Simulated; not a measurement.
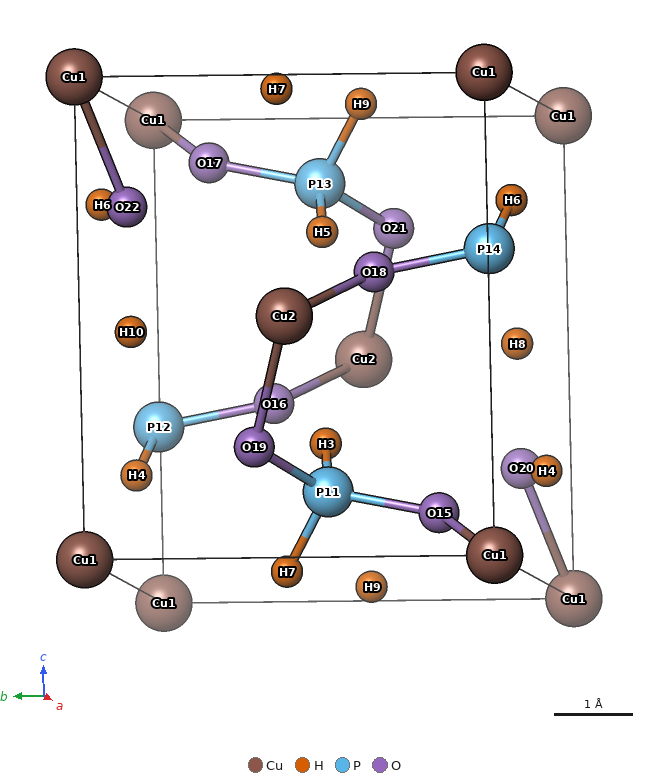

Fig. 1: The structure (ball-and-stick view of the cell of the calculation, seen at an oblique angle; atoms are numbered from 1 in the order of the input). Near neighbours in the crystal (not all of them lie inside the picture): Cu has 4 O at 1.95 to 1.99 Å; H has 1 P at 1.15 to 1.25 Å; P has 2 H at 1.15 to 1.25 Å and 2 O at 1.52 Å; O has 1 Cu at 1.95 to 1.99 Å and 1 P at 1.52 Å.

# Field-gradient calculation of CuP$_{2}$H$_{4}$O$_{4}$ (part 1 of 2)

CuP$_{2}$H$_{4}$O$_{4}$ (22 atoms in the cell), computed with DFT, PBE, plane-wave PAW, default files, scalar-relativistic, no spin polarisation.

The structure derives from an entry of the Crystallography Open Database. Figures and captions count atoms from 1; the log counts them from 0 in places.

## Log
```
Engine: dft, aarch64-unknown-linux-gnu
Pseudopotentials: kind: paw
Pseudopotential: Cu, paw, valence charge 19, recommended cutoff 420 eV (normal), Cu.paw
Pseudopotential: H, paw, valence charge 1, recommended cutoff 420 eV (normal), H.paw
Pseudopotential: P, paw, valence charge 5, recommended cutoff 420 eV (normal), P.paw
Pseudopotential: O, paw, valence charge 6, recommended cutoff 420 eV (normal), O.paw
Functional definition: PBE
  parameter kappa = 0.804
  parameter beta = 0.06672455060314922
  exchange = pbe_x(kappa = kappa, mu = beta*pi^2/3)
  correlation = pbe_c(beta = beta)
Crystal: 22 atoms, lattice volume = 238.419 Å³
Basis set: ecut = 420 eV, 4645 PW (Γ), exchange–correlation on 100×72×90 points (8 copies of the dense FFT grid, shifted against one another)
Bands: 79, of which v1, the nominal top of the filled ones, is band 57 counted from 1 (56 counted from 0)
Symmetry: 4 space group operations
Space group: P21/c (ITA 14), of the structure as read, at distance tolerance 6.2e-5 Å
k-points: 52 of 150
Non-local potential: Cu, projectors of the file, l = 0: 3, l = 1: 2, l = 2: 3, l = 3: 1
Non-local potential: H, projectors of the file, l = 0: 2, l = 1: 1
Non-local potential: P, projectors of the file, l = 0: 2, l = 1: 2, l = 2: 2
Non-local potential: O, projectors of the file, l = 0: 2, l = 1: 2, l = 2: 1
PAW form: soft (Blöchl's): semilocal exchange-correlation on the pseudo side does not see the compensation charge
PAW one-centre angular grid: Cu, 590 points (default); XC on 64 Gauss nodes
PAW one-centre angular grid: H, 110 points (default); XC on 64 Gauss nodes
PAW one-centre angular grid: P, 110 points (default); XC on 64 Gauss nodes
PAW one-centre angular grid: O, 110 points (default); XC on 64 Gauss nodes
Initial density: superposition of atomic densities (neutral atoms: chi_scale 0, normalization atom), corrected by the library's trained network
Initial wavefunctions: pseudopotential atomic-orbital guess
Functional: x = pbe(κ = 0.804, μ = 0.2195149727645171), c = pbe(β = 0.06672455060314922)
SCF iter   1: F=—  HF=-20932.640685 eV  |F-HF|=—  |Δ(HF+E_count)|=         —  Δρ=5.93e-3  dr2=5.62e-2  ethr=1.77e-3  ⟨swp⟩=6.3  Hψ=19766  notcnv=0  defer=595
preconditioner: auto → LDOS  [metal: Δε(μ)=0.008 eV  Ē_g=14.049 eV  σ=0.050 eV  W_gap=0.04  n_scr=56 (ndim 8)  ℏωp=23.8 eV  f_vac=0.149  D(μ)=14.90/eV (n_scr^D=156)  β→1.0]
SCF iter   2: F=—  HF=-20932.639786 eV  |F-HF|=—  |Δ(HF+E_count)|=   8.98e-4  Δρ=4.02e-3  dr2=2.44e-2  ethr=4.93e-5  ⟨swp⟩=2.1  Hψ=7132  notcnv=0  defer=755
SCF iter   3: F=—  HF=-20932.638651 eV  |F-HF|=—  |Δ(HF+E_count)|=   1.14e-3  Δρ=3.35e-3  dr2=2.02e-2  ethr=2.14e-5  ⟨swp⟩=2.0  Hψ=5623  notcnv=0  defer=755
SCF iter   4: F=—  HF=-20932.637902 eV  |F-HF|=—  |Δ(HF+E_count)|=   7.49e-4  Δρ=2.88e-3  dr2=1.50e-2  ethr=1.78e-5  ⟨swp⟩=1.0  Hψ=3353  notcnv=0  defer=755
SCF iter   5: F=—  HF=-20932.637161 eV  |F-HF|=—  |Δ(HF+E_count)|=   7.41e-4  Δρ=2.01e-3  dr2=8.16e-3  ethr=1.32e-5  ⟨swp⟩=1.0  Hψ=3353  notcnv=0  defer=755
SCF iter   6: F=—  HF=-20932.636627 eV  |F-HF|=—  |Δ(HF+E_count)|=   5.35e-4  Δρ=1.25e-3  dr2=3.34e-3  ethr=7.16e-6  ⟨swp⟩=1.0  Hψ=3353  notcnv=0  defer=755
SCF iter   7: F=—  HF=-20932.636193 eV  |F-HF|=—  |Δ(HF+E_count)|=   4.34e-4  Δρ=4.31e-4  dr2=4.77e-4  ethr=2.93e-6  ⟨swp⟩=2.0  Hψ=3853  notcnv=0  defer=755
SCF iter   8: F=—  HF=-20932.636157 eV  |F-HF|=—  |Δ(HF+E_count)|=   3.56e-5  Δρ=3.26e-4  dr2=1.81e-4  ethr=4.18e-7  ⟨swp⟩=2.0  Hψ=6045  notcnv=0  defer=755
SCF iter   9: F=—  HF=-20932.636125 eV  |F-HF|=—  |Δ(HF+E_count)|=   3.25e-5  Δρ=1.25e-4  dr2=2.79e-5  ethr=1.59e-7  ⟨swp⟩=2.0  Hψ=6052  notcnv=0  defer=755
SCF iter  10: F=—  HF=-20932.636211 eV  |F-HF|=—  |Δ(HF+E_count)|=   8.57e-5  Δρ=8.86e-5  dr2=1.42e-5  ethr=2.44e-8  ⟨swp⟩=2.8  Hψ=6172  notcnv=0  defer=755
SCF iter  11: F=—  HF=-20932.636210 eV  |F-HF|=—  |Δ(HF+E_count)|=   6.68e-7  Δρ=5.02e-5  dr2=5.31e-6  ethr=1.25e-8  ⟨swp⟩=2.5  Hψ=5358  notcnv=0  defer=755
SCF iter  12: F=—  HF=-20932.636209 eV  |F-HF|=—  |Δ(HF+E_count)|=   8.33e-7  Δρ=1.31e-5  dr2=2.92e-7  ethr=4.66e-9  ⟨swp⟩=2.0  Hψ=5099  notcnv=0  defer=755
SCF iter  13: F=-20932.636209 eV  HF=-20932.636209 eV  |F-HF|=1.18e-8  |Δ(HF+E_count)|=   4.28e-8  Δρ=3.39e-6  dr2=1.80e-8  ethr=8.77e-11  ⟨swp⟩=20.5  Hψ=36431  notcnv=0
SCF 1 converged in 13 iterations: F = -20932.636209 eV  dr2 = 1.80e-8
  greatest PAW one-centre occupation: 1.000 electrons in one spin orbital (limit 2), on the Cu atom at site 1 (counted from 0), in its partial waves of l = 0
```

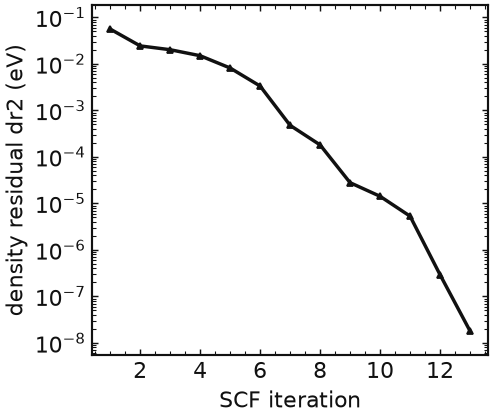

Fig. 2: Convergence of the self-consistent field: density residual dr2 against the SCF iteration. The residual falls at every step.

```
SCF converged after 13 iterations
Free energy (F): -20932.636209 eV
Harris-Foulkes:  -20932.636209 eV  (|F-HF|=1.18e-8)
Internal energy: -20932.524235 eV  (E = F + TS)
E sigma→0 (E₀):  -20932.580222 eV
Entropy (-TS):   -0.111974 eV (-5.090 meV/atom)
Fermi energy:    4.051342 eV
--- Per-component energies (eV) ---
  E_band       = -1501.672535
  E_kinetic    = 2458.029422
  E_local      = -20061.575848  (includes V_loc(G=0)·N_el)
  E_nonlocal   = 1323.302581
  E_hartree    = 8672.197310
  E_xc         = -1099.820872
  E_vxc        = -1335.203900  (∫ρ·V_xc dr)
  E_paw        = -6878.410243  (= ΣΔE_a)
  E_vpaw       = -1230.624066  (= ΣTr[D̂ρ^β])
  E_aug_tail   = 0.007379  (compensation charges beyond the density's cutoff)
  E_ewald      = -5346.253963
  E_smearing   = -0.111974  (= −TS)
  E_closure    = 0.000000  (closes the sum)
  Σ components = -20932.636209   (vs F -20932.636209, Δ=0.00e0)
--- Forces (eV/Å), atoms counted from 1 ---
  atom   1  Cu     0.00000000     0.00000000     0.00000000
  atom   2  Cu     0.00000000     0.00000000     0.00000000
  atom   3  H      8.11610753     0.86269048     6.97763544
  atom   4  H     -8.11610753     0.86269048    -6.97763544
  atom   5  H     -8.11610753    -0.86269048    -6.97763544
  atom   6  H      8.11610753    -0.86269048     6.97763544
  atom   7  H      1.40151066     2.40913461    -4.44626186
  atom   8  H     -1.40151066     2.40913461     4.44626186
  atom   9  H     -1.40151066    -2.40913461     4.44626186
  atom  10  H      1.40151066    -2.40913461    -4.44626186
  atom  11  P     -8.98881666    -2.96541505    -2.61650692
  atom  12  P      8.98881666    -2.96541505     2.61650692
  atom  13  P      8.98881666     2.96541505     2.61650692
  atom  14  P     -8.98881666     2.96541505    -2.61650692
  atom  15  O      0.31892528    -0.90188975    -0.07406690
  atom  16  O     -0.31892528    -0.90188975     0.07406690
  atom  17  O     -0.31892528     0.90188975     0.07406690
  atom  18  O      0.31892528     0.90188975    -0.07406690
  atom  19  O     -0.69301492     0.54976999     0.20475508
  atom  20  O      0.69301492     0.54976999    -0.20475508
  atom  21  O      0.69301492    -0.54976999    -0.20475508
  atom  22  O     -0.69301492    -0.54976999     0.20475508
  max |Σ_I F_I| component: 8.60e-16 eV/Å
--- Stress (GPa, compression-positive) ---
       24.905213      -0.000000      10.620705
       -0.000000      10.442645      -0.000000
       10.620727      -0.000000      26.203775
  P = ⅓ Tr σ = 20.5172 GPa (205.172 kbar)
--- PAW observables at the nuclei: V_zz in 10²¹ V/m², potentials from the cell's mean, atoms counted from 1 ---
  atom   1  Cu V_zz =   -10.460789   η = 0.1530   by run symmetry: allowed   C_q = +55.6470 MHz
            electrostatic potential = -3750.178141 V   contact ρ = 147543.705464 e/Å³
  atom   2  Cu V_zz =   -10.460789   η = 0.1530   by run symmetry: allowed   C_q = +55.6470 MHz
            electrostatic potential = -3750.178141 V   contact ρ = 147543.705464 e/Å³
  atom   3  H  V_zz =    +5.456661   η = 0.0082   by run symmetry: allowed   C_q = +0.3771 MHz
            electrostatic potential = -38.983141 V   contact ρ = 4.195875 e/Å³
  atom   4  H  V_zz =    +5.456661   η = 0.0082   by run symmetry: allowed   C_q = +0.3771 MHz
            electrostatic potential = -38.983141 V   contact ρ = 4.195875 e/Å³
  atom   5  H  V_zz =    +5.456661   η = 0.0082   by run symmetry: allowed   C_q = +0.3771 MHz
            electrostatic potential = -38.983141 V   contact ρ = 4.195875 e/Å³
  atom   6  H  V_zz =    +5.456661   η = 0.0082   by run symmetry: allowed   C_q = +0.3771 MHz
            electrostatic potential = -38.983141 V   contact ρ = 4.195875 e/Å³
  atom   7  H  V_zz =    +3.493181   η = 0.0069   by run symmetry: allowed   C_q = +0.2414 MHz
            electrostatic potential = -39.365058 V   contact ρ = 3.706115 e/Å³
  atom   8  H  V_zz =    +3.493181   η = 0.0069   by run symmetry: allowed   C_q = +0.2414 MHz
            electrostatic potential = -39.365058 V   contact ρ = 3.706115 e/Å³
  atom   9  H  V_zz =    +3.493181   η = 0.0069   by run symmetry: allowed   C_q = +0.2414 MHz
            electrostatic potential = -39.365058 V   contact ρ = 3.706115 e/Å³
  atom  10  H  V_zz =    +3.493181   η = 0.0069   by run symmetry: allowed   C_q = +0.2414 MHz
            electrostatic potential = -39.365058 V   contact ρ = 3.706115 e/Å³
  atom  11  P  V_zz =    -6.541430   η = 0.9044   by run symmetry: allowed
            electrostatic potential = -1489.493815 V   contact ρ = 16011.130336 e/Å³
  atom  12  P  V_zz =    -6.541430   η = 0.9044   by run symmetry: allowed
            electrostatic potential = -1489.493815 V   contact ρ = 16011.130336 e/Å³
  atom  13  P  V_zz =    -6.541430   η = 0.9044   by run symmetry: allowed
            electrostatic potential = -1489.493815 V   contact ρ = 16011.130336 e/Å³
  atom  14  P  V_zz =    -6.541430   η = 0.9044   by run symmetry: allowed
            electrostatic potential = -1489.493815 V   contact ρ = 16011.130336 e/Å³
  atom  15  O  V_zz =    +9.234222   η = 0.6009   by run symmetry: allowed   C_q = -5.7116 MHz
            electrostatic potential = -618.647837 V   contact ρ = 2156.723969 e/Å³
  atom  16  O  V_zz =    +9.234222   η = 0.6009   by run symmetry: allowed   C_q = -5.7116 MHz
            electrostatic potential = -618.647837 V   contact ρ = 2156.723969 e/Å³
  atom  17  O  V_zz =    +9.234222   η = 0.6009   by run symmetry: allowed   C_q = -5.7116 MHz
            electrostatic potential = -618.647837 V   contact ρ = 2156.723969 e/Å³
  atom  18  O  V_zz =    +9.234222   η = 0.6009   by run symmetry: allowed   C_q = -5.7116 MHz
            electrostatic potential = -618.647837 V   contact ρ = 2156.723969 e/Å³
  atom  19  O  V_zz =    +8.106756   η = 0.7118   by run symmetry: allowed   C_q = -5.0142 MHz
            electrostatic potential = -618.740124 V   contact ρ = 2157.466871 e/Å³
  atom  20  O  V_zz =    +8.106756   η = 0.7118   by run symmetry: allowed   C_q = -5.0142 MHz
            electrostatic potential = -618.740124 V   contact ρ = 2157.466871 e/Å³
  atom  21  O  V_zz =    +8.106756   η = 0.7118   by run symmetry: allowed   C_q = -5.0142 MHz
            electrostatic potential = -618.740124 V   contact ρ = 2157.466871 e/Å³
  atom  22  O  V_zz =    +8.106756   η = 0.7118   by run symmetry: allowed   C_q = -5.0142 MHz
            electrostatic potential = -618.740124 V   contact ρ = 2157.466871 e/Å³
--- Band table (eV; the first three rows and the last of 52) ---
  k-point 0: bands = ["-107.9331", "-107.9331", "-65.5926", "-65.5925", "-65.5163", "-65.5163", "-64.8157", "-64.8156", "-16.8271", "-16.5317", "-16.3759", "-16.3211", "-15.1674", "-15.0509", "-15.0293", "-14.9778", "-7.3394", "-7.0952", "-7.0555", "-6.7440", "-3.6769", "-3.2496", "-2.9544", "-2.6180", "-2.4329", "-2.4005", "-2.3573", "-2.1831", "-2.1544", "-1.9936", "-1.8792", "-1.3879", "-0.5563", "-0.2995", "0.2356", "0.2509", "0.3001", "0.5834", "0.7775", "0.8699", "1.2150", "1.2347", "1.3637", "1.3894", "1.6425", "1.7869", "1.9420", "2.0768", "2.3247", "2.5044", "2.6952", "2.7552", "2.7653", "2.7976", "2.9779", "3.1087", "4.0164", "4.1218", "8.3586", "8.4944", "8.7243", "9.5209", "9.7045", "10.1132", "10.5976", "10.8052", "11.0796", "11.4150", "11.7468", "11.7472", "12.1208", "12.2724", "12.4661", "12.6784", "12.8907", "13.2833", "13.3327", "14.2247", "14.2445"]
  k-point 1: bands = ["-107.9331", "-107.9331", "-65.5926", "-65.5925", "-65.5163", "-65.5163", "-64.8157", "-64.8157", "-16.7912", "-16.5104", "-16.4342", "-16.3338", "-15.1509", "-15.0406", "-15.0405", "-14.9818", "-7.3211", "-7.1336", "-7.0160", "-6.7735", "-3.5959", "-3.2131", "-3.0510", "-2.6135", "-2.5301", "-2.3923", "-2.3354", "-2.1384", "-2.1113", "-1.9538", "-1.8128", "-1.4185", "-0.5288", "-0.2762", "0.0132", "0.1660", "0.3469", "0.6822", "0.7983", "0.9568", "1.1581", "1.1797", "1.3050", "1.4481", "1.5762", "1.7233", "1.9003", "2.0023", "2.3787", "2.5093", "2.7334", "2.7659", "2.7881", "2.8469", "2.9784", "3.1152", "4.0252", "4.1175", "8.4319", "8.6560", "8.6988", "9.4535", "9.8912", "10.0224", "10.6931", "10.7862", "11.0110", "11.1481", "11.7724", "11.9690", "12.0741", "12.2369", "12.6190", "12.7353", "13.0194", "13.3391", "13.4749", "14.0835", "14.1849"]
  k-point 2: bands = ["-107.9331", "-107.9331", "-65.5926", "-65.5926", "-65.5163", "-65.5163", "-64.8157", "-64.8157", "-16.6928", "-16.5591", "-16.4544", "-16.3852", "-15.1125", "-15.0711", "-15.0172", "-14.9949", "-7.2705", "-7.2008", "-6.9401", "-6.8492", "-3.4101", "-3.2247", "-3.0931", "-2.8738", "-2.3720", "-2.3464", "-2.3153", "-2.1164", "-2.0842", "-2.0155", "-1.6239", "-1.4945", "-0.4464", "-0.2886", "-0.1509", "-0.0179", "0.4329", "0.6098", "0.9090", "1.0357", "1.1011", "1.2298", "1.2417", "1.4107", "1.5462", "1.6214", "1.8195", "1.8620", "2.4519", "2.4954", "2.7605", "2.7731", "2.8702", "2.9127", "3.0121", "3.0938", "4.0565", "4.0963", "8.6419", "8.6655", "8.8687", "9.3779", "9.8397", "10.4232", "10.4653", "10.7223", "10.8805", "11.0099", "11.8978", "12.0067", "12.2538", "12.3051", "12.8051", "12.8344", "13.1451", "13.1720", "13.5972", "13.7929", "14.1450"]
  k-point 51: bands = ["-107.9331", "-107.9331", "-65.5926", "-65.5926", "-65.5163", "-65.5163", "-64.8157", "-64.8157", "-16.6076", "-16.6076", "-16.3820", "-16.3820", "-15.1589", "-15.1589", "-15.0181", "-15.0181", "-7.1898", "-7.1898", "-6.9863", "-6.9863", "-3.2098", "-3.2098", "-2.9082", "-2.9082", "-2.3470", "-2.3470", "-2.2728", "-2.2728", "-1.9254", "-1.9254", "-1.6728", "-1.6728", "-0.3703", "-0.3703", "0.1773", "0.1773", "0.5240", "0.5240", "0.8983", "0.8983", "1.1090", "1.1090", "1.2031", "1.2031", "1.6021", "1.6021", "1.8150", "1.8150", "2.4785", "2.4785", "2.7642", "2.7642", "2.8178", "2.8178", "3.1096", "3.1096", "4.0279", "4.0279", "8.4574", "8.4574", "9.0586", "9.0586", "9.3784", "9.3784", "10.4380", "10.4380", "11.2220", "11.2220", "12.3571", "12.3571", "12.5798", "12.5798", "12.9377", "12.9377", "13.2407", "13.2407", "13.8182", "13.8182", "14.2724"]
--- Löwdin populations: 22 sites ---
  site symbol       q [e]
     0     Cu     17.8523
     1     Cu     17.8523
     2      H      1.0640
     3      H      1.0640
     4      H      1.0640
     5      H      1.0640
     6      H      1.0668
     7      H      1.0668
     8      H      1.0668
     9      H      1.0668
    10      P      3.3094
    11      P      3.3094
    12      P      3.3094
    13      P      3.3094
    14      O      6.8430
    15      O      6.8430
    16      O      6.8430
    17      O      6.8430
    18      O      6.8363
    19      O      6.8363
    20      O      6.8363
    21      O      6.8363
  spilling = 0.015944 (of n_electrons = 114.000000)
```

Cost: the run behind this (22 atoms in its input) took 66 s (wall time) on 2 threads of Arm Neoverse V1, with a peak memory of 1 GiB. Command: `dft run input.yaml --threads 2 --pin off --max-ram 5120MiB --backend cpu --events-out ev --progress --plain --runs-dir out`. The host was shared, so the time is rough. The program was a development build.
